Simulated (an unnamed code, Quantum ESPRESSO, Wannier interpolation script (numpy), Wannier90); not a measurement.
# Spin Hall response of Cr, part 2 of 2

Wanted: a Wannier model of Cr with spin–orbit coupling and its spin Hall conductivity.

unnamed code; PBE, plane waves, spinors with spin–orbit coupling; Wannier interpolation.

So far. Step 2 (Self-consistent run): The moments are lost. Step 3 (Overlaps and projections): The run wrote the overlaps, projections and energies for the next step.

## Step 4: Berry-phase sums

Level of this step: Wannier interpolation of PBE plane-wave DFT on spinors with spin-orbit coupling, norm-conserving fully relativistic potentials; rigid bands, intrinsic parts; majority spin along the axis (Wannier interpolation script (numpy)).

Now the model is summed over the zone. Several meshes show the convergence; the finer ones use the symmetry of the state to skip equivalent points.

A script picks the subspace from the projections, lowers the spread by a short descent, and takes spin and orbital operators from the orthonormalised projections. Pairs of states closer than 0.02 eV are damped in the spin and orbital sums (the key broadening serves the optics alone). Meshes are rounded to multiples of the Wannier mesh, and the results are averaged over the point group, which imposes its zeros and equalities. The tops of the windows are set anew from the energies on the Wannier mesh. Vectors are given as (σ_yz, σ_zx, σ_xy). The axis is that of the majority spin, which the programs print as a positive magnetization (up less down electrons); the magnetic moment of electrons points against their spin, so papers that count along it give the other sign.

Contents of berry.in:

```
seed = w
model = projections
fermi_energy = 18.86644
temperature = 300
threads = 2
electrons = 6
meshes = 42 42 42  84 84 84  126 126 126
reduce_mesh = true
outer_window = 10.87 64.75
frozen_window = 10.87 21.87
subspace_iterations = 15
spread_steps = 150
start = atomic
broadening = 0.1
bands_file = bands.tsv
path = 0 0 0  0.5 -0.5 0.5  -0 0 0.5  0 0 0  0.25 0.25 0.25  0.5 -0.5 0.5
check_window = 1.5
```

Run with:

```console
> python berry.py berry.in
```

The program printed:

```text
Wannier interpolation of Berry-phase quantities

 bands 44, functions 18, k-points 343 (7 7 7), neighbours 12
 states in the outer window: 28 to 34; frozen: 10 to 12
 subspace: Omega_I = 11.9812 A^2 after 15 iterations; least singular value of the projections 2.95e-02; spread descent 16 steps; share on the trial orbitals 0.9906
 total spread 19.3620 A^2
   n      centre (A)                     spread (A^2)
   1    0.0000    0.0000    0.0000     1.5502
   2    0.0000    0.0000    0.0000     1.5502
   3    0.0000    0.0000    0.0000     1.7691
   4    0.0000    0.0000    0.0000     1.7691
   5    0.0000    0.0000    0.0000     1.7691
   6    0.0000    0.0000    0.0000     1.7691
[...]
sums are averaged over 96 operations of the point group (48 with time reversal)
 Fermi level of the model for 6 electrons at 300 K: 18.8299 eV (-37 meV from the typed one)

 bands on the path within 1.5 eV of the Fermi level: miss against the run's own, r.m.s. 7.1 meV, largest 37 meV (804 levels)
 model ready after 10 s

 anomalous Hall conductivity at the Fermi level (S/cm)
   mesh            T = 0: yz          zx          xy    |  T: yz          zx          xy       seconds   points summed
   42   42   42          0.0         0.0         0.0  |         0.0         0.0         0.0      16.9     74088
   84   84   84          0.0         0.0         0.0  |         0.0         0.0         0.0       5.8     24696
  126  126  126          0.0         0.0         0.0  |         0.0         0.0         0.0      15.4     66885
 mesh 42 42 42: spin Hall z:xy x:yz y:zx    -162.4    -162.4    -162.4; orbital    4773.6    4773.6    4773.6; Nernst   0.000   0.000   0.000
 mesh 84 84 84: spin Hall z:xy x:yz y:zx    -159.7    -159.7    -159.7; orbital    4774.3    4774.3    4774.3; Nernst   0.000   0.000   0.000
 mesh 126 126 126: spin Hall z:xy x:yz y:zx    -160.2    -160.2    -160.2; orbital    4774.8    4774.8    4774.8; Nernst   0.000   0.000   0.000
 largest part removed by the averaging on the shifted mesh 42 42 42 (noise of model and mesh): ahc 0, shc 7, ohc 36

 at the Fermi level, T = 300 K: states below 6.000, density of states 0.682 /eV a cell
[...]
plasma energies xx yy zz (eV):    6.613    6.613    6.613
[...]
spin Hall conductivity ((hbar/e) S/cm); rows current, columns field
   x         0.0        0.0        0.0
             0.0        0.0     -160.2
             0.0      160.2        0.0
   y         0.0        0.0      160.2
             0.0        0.0        0.0
          -160.2        0.0        0.0
   z         0.0     -160.2        0.0
           160.2        0.0        0.0
             0.0        0.0        0.0
 orbital (atom-centred) Hall conductivity ((hbar/e) S/cm); rows current, columns field
   x         0.0        0.0        0.0
             0.0        0.0     4774.8
             0.0    -4774.8        0.0
   y         0.0        0.0    -4774.8
             0.0        0.0        0.0
          4774.8        0.0        0.0
   z         0.0     4774.8        0.0
         -4774.8        0.0        0.0
             0.0        0.0        0.0
[...]
done after 48 s
```

Elapsed: 49 s, on 2 threads of Arm Neoverse V2, shared host; peak memory 0.63 GiB.

Counting electrons on the dense mesh moves the Fermi energy by -37 meV from the typed one; the mesh and smearing of the self-consistent run and the miss of the model all enter. All sums of the script use the moved value.

The model follows the run's bands within 1.5 eV of the Fermi energy to 7.1 meV r.m.s. and 37 meV at worst, inside the 50 and 400 meV that were set as limits.

Wannier model against the run's bands. The electronic bands at the labelled points (eV, zero at the Fermi level of the self-consistent run; # counts the bands kept):

| point | #3 | #4 | #5 | #6 | #7 | #8 | #9 | #10 |
| --- | --- | --- | --- | --- | --- | --- | --- | --- |
| Γ | -0.93 | -0.93 | -0.93 | -0.93 | -0.88 | -0.88 | 1.06 | 1.06 |
| H | -4.16 | -4.16 | 2.30 | 2.30 | 2.30 | 2.30 | 2.37 | 2.37 |
| N | -2.39 | -2.39 | 0.89 | 0.89 | 1.06 | 1.06 | 1.38 | 1.38 |
| Γ | -0.93 | -0.93 | -0.93 | -0.93 | -0.88 | -0.88 | 1.06 | 1.06 |
| P | -2.34 | -2.34 | -2.34 | -2.34 | 1.44 | 1.44 | 1.44 | 1.44 |
| H | -4.16 | -4.16 | 2.30 | 2.30 | 2.30 | 2.30 | 2.37 | 2.37 |

The same for DFT:

| point | #3 | #4 | #5 | #6 | #7 | #8 | #9 | #10 |
| --- | --- | --- | --- | --- | --- | --- | --- | --- |
| Γ | -0.93 | -0.93 | -0.93 | -0.93 | -0.88 | -0.88 | 1.06 | 1.06 |
| H | -4.17 | -4.17 | 2.31 | 2.31 | 2.31 | 2.31 | 2.38 | 2.38 |
| N | -2.39 | -2.39 | 0.91 | 0.91 | 1.06 | 1.06 | 1.40 | 1.40 |
| Γ | -0.93 | -0.93 | -0.93 | -0.93 | -0.88 | -0.88 | 1.06 | 1.06 |
| P | -2.30 | -2.30 | -2.30 | -2.30 | 1.45 | 1.45 | 1.45 | 1.45 |
| H | -4.17 | -4.17 | 2.31 | 2.31 | 2.31 | 2.31 | 2.38 | 2.38 |

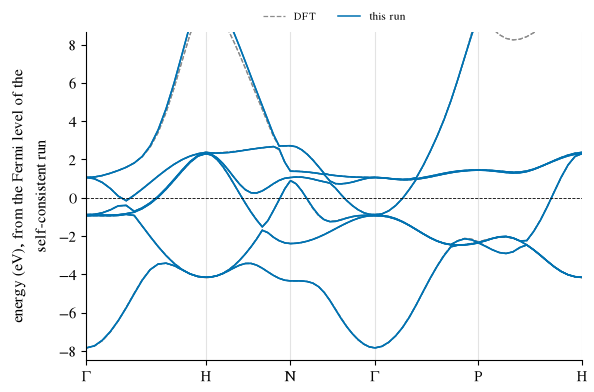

Electronic bands along the path; dashed: DFT.

On the meshes from coarse to fine the spin Hall component z:xy at 300 K reads -162, -160 and -160 (hbar/e) S/cm. The last step changes it by under 1 %, so at the Fermi energy the sum has settled for this model.

T = 300 K, mesh [126, 126, 126]. The spin Hall conductivity, z:xy = x:yz = y:zx by shift of the Fermi energy, zero at the neutral filling:

| shift of the Fermi energy (eV) | spin Hall conductivity, z:xy = x:yz = y:zx ((hbar/e) S/cm) |
| --- | --- |
| -1.4 | -142 |
| -1.2 | -65.7 |
| -1.0 | -118 |
| -0.8 | -212 |
| -0.6 | -250 |
| -0.4 | -215 |
| -0.2 | -187 |
| 0.0 | -160 |
| 0.2 | -145 |
| 0.4 | -130 |
| 0.6 | -116 |
| 0.8 | -101 |
| 1.0 | 159 |
| 1.2 | 363 |
| 1.4 | 65.4 |

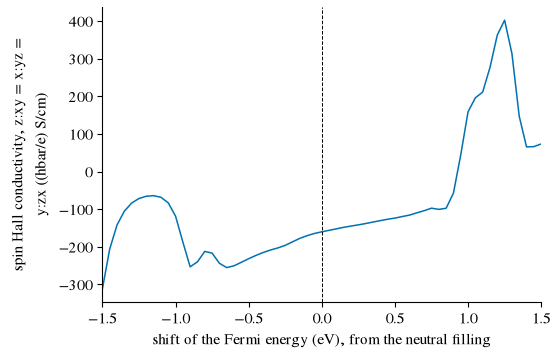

Spin Hall conductivity, z:xy = x:yz = y:zx against shift of the Fermi energy.

## Step 5: A changed input

One choice of the model is changed to see whether the results hang on it: a narrow outer window.

berry.in: that of step 4 with these lines changed.

```diff
@@ -6,5 +6,4 @@
 electrons = 6
-meshes = 42 42 42  84 84 84  126 126 126
+meshes = 42 42 42  84 84 84
 reduce_mesh = true
-outer_window = 10.87 64.75
 frozen_window = 10.87 21.87
@@ -14,2 +13,3 @@
 broadening = 0.1
+outer_window = 10.87 42.57
 bands_file = bands.tsv
```

Run with:

```console
> python berry.py berry.in
```

The program printed:

```text
Wannier interpolation of Berry-phase quantities

 bands 44, functions 18, k-points 343 (7 7 7), neighbours 12
 states in the outer window: 18 to 20; frozen: 10 to 12
 subspace: Omega_I = 17.6749 A^2 after 15 iterations; least singular value of the projections 6.17e-13; spread descent 150 steps; share on the trial orbitals 0.9766
 total spread 41.5183 A^2
   n      centre (A)                     spread (A^2)
   1   -0.0012    0.0013    0.0000     4.0965
   2    0.0015   -0.0017    0.0000     4.1073
   3    0.0005    0.0001   -0.0002     4.9017
   4   -0.0004   -0.0010    0.0003     4.9848
   5   -0.0004   -0.0046    0.0002     4.4954
   6   -0.0004   -0.0006    0.0011     4.5629
[...]
sums are averaged over 96 operations of the point group (48 with time reversal)
 Fermi level of the model for 6 electrons at 300 K: 18.8379 eV (-29 meV from the typed one)

 bands on the path within 1.5 eV of the Fermi level: miss against the run's own, r.m.s. 85.3 meV, largest 639 meV (800 levels)
 model ready after 22 s

 anomalous Hall conductivity at the Fermi level (S/cm)
   mesh            T = 0: yz          zx          xy    |  T: yz          zx          xy       seconds   points summed
   42   42   42          0.0         0.0         0.0  |         0.0         0.0         0.0      17.0     74088
   84   84   84          0.0         0.0         0.0  |         0.0         0.0         0.0       5.7     24696
 mesh 42 42 42: spin Hall z:xy x:yz y:zx    -122.4    -122.4    -122.4; orbital    4586.7    4586.7    4586.7; Nernst   0.000   0.000   0.000
 mesh 84 84 84: spin Hall z:xy x:yz y:zx     -69.8     -69.8     -69.8; orbital    4576.6    4576.6    4576.6; Nernst   0.000   0.000   0.000
 largest part removed by the averaging on the shifted mesh 42 42 42 (noise of model and mesh): ahc 13, shc 171, ohc 150

 at the Fermi level, T = 300 K: states below 6.002, density of states 0.694 /eV a cell
[...]
plasma energies xx yy zz (eV):    6.619    6.619    6.619
[...]
spin Hall conductivity ((hbar/e) S/cm); rows current, columns field
   x         0.0        0.0        0.0
             0.0        0.0      -69.8
             0.0       69.8        0.0
   y         0.0        0.0       69.8
             0.0        0.0        0.0
           -69.8        0.0        0.0
   z         0.0      -69.8        0.0
            69.8        0.0        0.0
             0.0        0.0        0.0
 orbital (atom-centred) Hall conductivity ((hbar/e) S/cm); rows current, columns field
   x         0.0        0.0        0.0
             0.0        0.0     4576.6
             0.0    -4576.6        0.0
   y         0.0        0.0    -4576.6
             0.0        0.0        0.0
          4576.6        0.0        0.0
   z         0.0     4576.6        0.0
         -4576.6        0.0        0.0
             0.0        0.0        0.0
[...]
done after 45 s
```

It took 45 s on 2 threads; peak memory 0.63 GiB.

Numbers from this step:

```
gauge-invariant spread                             : 17.67 Å²
miss along the path near the Fermi energy, r.m.s.  : 0.08530 eV
miss along the path near the Fermi energy, largest : 0.6390 eV
total spread                                       : 41.52 Å²
```

The miss along the path goes from 7.1 to 85 meV r.m.s. That is beyond the limits, so its sums don't count.

## Step 6: Another try

One choice of the model is changed to see whether the results hang on it: no averaging over the point group.

berry.in: that of step 5 with these lines changed.

```diff
@@ -6,4 +6,4 @@
 electrons = 6
-meshes = 42 42 42  84 84 84
-reduce_mesh = true
+meshes = 42 42 42
+outer_window = 10.87 64.75
 frozen_window = 10.87 21.87
@@ -13,3 +13,4 @@
 broadening = 0.1
-outer_window = 10.87 42.57
+symmetrise = false
+reduce_mesh = false
 bands_file = bands.tsv
```

Run with:

```console
> python berry.py berry.in
```

The program printed:

```text
Wannier interpolation of Berry-phase quantities

 bands 44, functions 18, k-points 343 (7 7 7), neighbours 12
 states in the outer window: 28 to 34; frozen: 10 to 12
 subspace: Omega_I = 11.9812 A^2 after 15 iterations; least singular value of the projections 2.95e-02; spread descent 16 steps; share on the trial orbitals 0.9906
 total spread 19.3620 A^2
   n      centre (A)                     spread (A^2)
   1    0.0000    0.0000    0.0000     1.5502
   2    0.0000    0.0000    0.0000     1.5502
   3    0.0000    0.0000    0.0000     1.7691
   4    0.0000    0.0000    0.0000     1.7691
   5    0.0000    0.0000    0.0000     1.7691
   6    0.0000    0.0000    0.0000     1.7691
[...]
sums are averaged over 1 operations of the point group (0 with time reversal)
 Fermi level of the model for 6 electrons at 300 K: 18.8298 eV (-37 meV from the typed one)

 bands on the path within 1.5 eV of the Fermi level: miss against the run's own, r.m.s. 7.1 meV, largest 37 meV (804 levels)
 model ready after 16 s

 anomalous Hall conductivity at the Fermi level (S/cm)
   mesh            T = 0: yz          zx          xy    |  T: yz          zx          xy       seconds   points summed
   42   42   42          0.0        -0.1         0.0  |         0.0         0.0         0.0      17.1     74088
 mesh 42 42 42: spin Hall z:xy x:yz y:zx    -165.7    -165.8    -155.7; orbital    4767.6    4778.0    4775.0; Nernst   0.000   0.000   0.000
 largest part removed by the averaging on the shifted mesh 42 42 42 (noise of model and mesh): ahc 0, shc 0, ohc 0

 at the Fermi level, T = 300 K: states below 6.000, density of states 0.705 /eV a cell
[...]
plasma energies xx yy zz (eV):    6.709    6.931    6.953
[...]
spin Hall conductivity ((hbar/e) S/cm); rows current, columns field
   x         0.0       -0.2        0.0
             0.3       -0.2     -165.8
             0.0      163.8        0.2
   y         0.0        1.7      167.1
            -1.4        0.0        0.1
          -155.7       -0.1        0.0
   z         0.0     -165.7       -1.5
           156.3        0.0       -0.3
             1.2        0.2        0.0
 orbital (atom-centred) Hall conductivity ((hbar/e) S/cm); rows current, columns field
   x        -0.5       -6.3        1.7
            -0.2       -0.4     4778.0
            -0.4    -4777.9        0.3
   y         0.1       -1.8    -4769.7
           -36.7        0.0       -1.2
          4775.0        0.5       -0.2
   z        -0.3     4767.6        1.5
         -4773.0        0.1       -0.1
            35.5        6.0        0.2
[...]
done after 33 s
```

It took 33 s on 2 threads; peak memory 0.63 GiB; 59 s of CPU time.

Read from the output:

```
gauge-invariant spread                             : 11.98 Å²
miss along the path near the Fermi energy, r.m.s.  : 0.007146 eV
miss along the path near the Fermi energy, largest : 0.03713 eV
total spread                                       : 19.36 Å²
```

On the same mesh the spin Hall value goes from -162 to -166 (hbar/e) S/cm, a change of 2.2 %, so on this mesh it hardly hangs on this choice.

## Step 7: By hand

The volume an atom is 11.99 Å³, and its cube root, d = 2.29 Å, serves as a length scale. One conductance quantum over that length gives (e²/h)/d = 3.874×10⁻⁵ S / 2.29×10⁻⁸ cm = 1692 S/cm. The computed -160 (ħ/e) × S/cm is -0.09 of that. For a sample with a resistivity of 50 μΩ cm (σ = 2×10⁴ S/cm, a value assumed for the example) the spin Hall angle, θ = (2e/ħ) σ_s/σ, would be 2 × -160/20000 = -1.6 %; authors who leave out the factor 2 quote half of that.

## Step 8: Outcome

```
state                                                     : non-magnetic
spin Hall conductivity z:xy (spin:current,field) at 300 K : -160 (hbar/e) S/cm
Wannier functions                                         : 18, miss along the path 7.1 meV r.m.s. near the Fermi energy
```

What this shows: The spin Hall conductivity z:xy is -160 (hbar/e) S/cm. Within ±1.0 eV this spin Hall component is largest in size, about -255, with the Fermi energy shifted by -0.65 eV, and it changes sign in that range; away from zero shift the mesh wasn't checked. Along the transition series the intrinsic spin Hall conductivity tends to be negative up to about seven s and d electrons an atom and positive beyond, following the sign of L·S. This crystal has 6, and its sign follows the trend. Only the intrinsic part is computed; wherever there are carriers, scattering adds side-jump and skew parts of either sign. The typed moments were lost or fell under 0.15 μB, so the values are those of a state taken as non-magnetic.

[Logs and program files are shortened in this print: banners, set-up blocks, solver, clock and traceback lines can be left out without a mark of their own.]

[Logs are printed without paths, hosts, clocks, repeated set-up lines and the standing remarks that a program may print on its own settings, such as how far it seeks lower states.]

[Hosts, paths, dates, database ids (printed as entryN), source tags and the programs' standing remarks are cut or masked in the printed files.]

[Where a cell is said to come from a database of computed structures, the database is the Materials Project.]

[Lattice constants of own cells that a recipe calls measured were typed without a cited source.]

[This study's Quantum ESPRESSO runs used version 7.5.]
